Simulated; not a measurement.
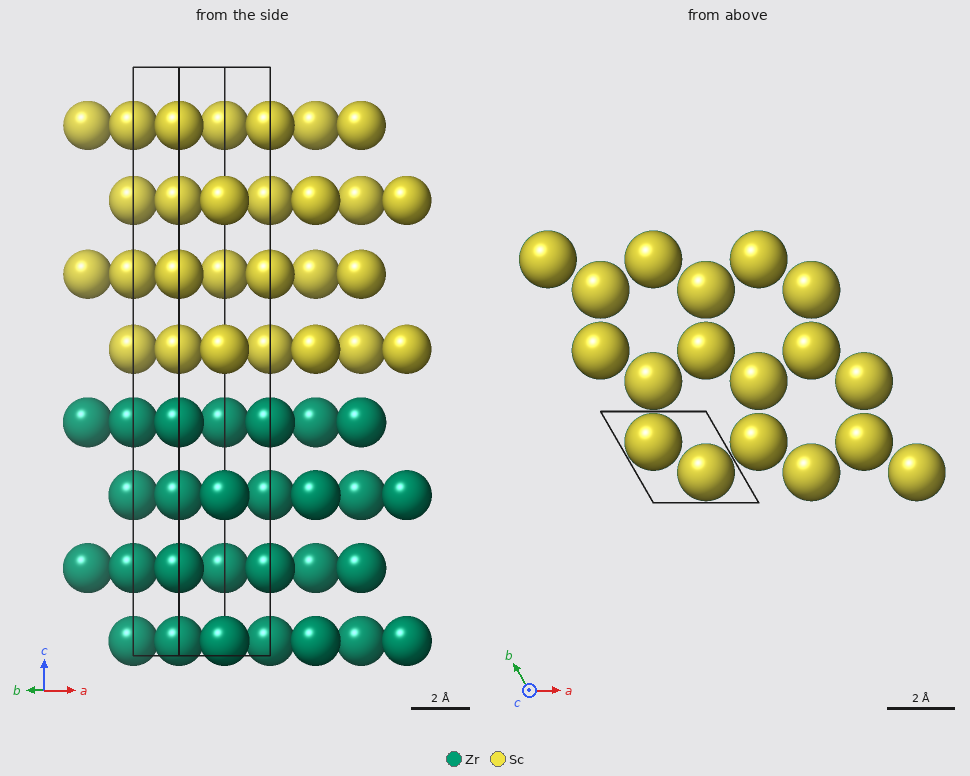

A spheres-only picture of a periodic stack of two materials, seen from the side and from above; the box is the simulation cell in a reduced setting, and 3×3 cells are drawn in the plane (a layer on the cell's face shows at both ends).

Identify both sides of the interface and their planes.

Zr (0 0 1) (P6_3/mmc, 4 atoms) and Sc (0 0 1) (P6_3/mmc, 4 atoms).

Give the in-plane cell and the period of the stack.

The in-plane vectors are 3.18 and 3.18 Å long, those of Zr, to which Sc is strained; the stack repeats after 20.6 Å.

The atoms and the stacking vector were relaxed with the program, DFT PBEsol, scalar-relativistic, plane waves, PAW, the in-plane cell held. The two parents, named as they started, are listed structures, not always the stable forms, and thin layers can change their stacking on relaxation.

The PBEsol cell relaxation behind this (8 atoms in its input) took 96 s of wall time on one thread (processor not recorded). The program was a development build.
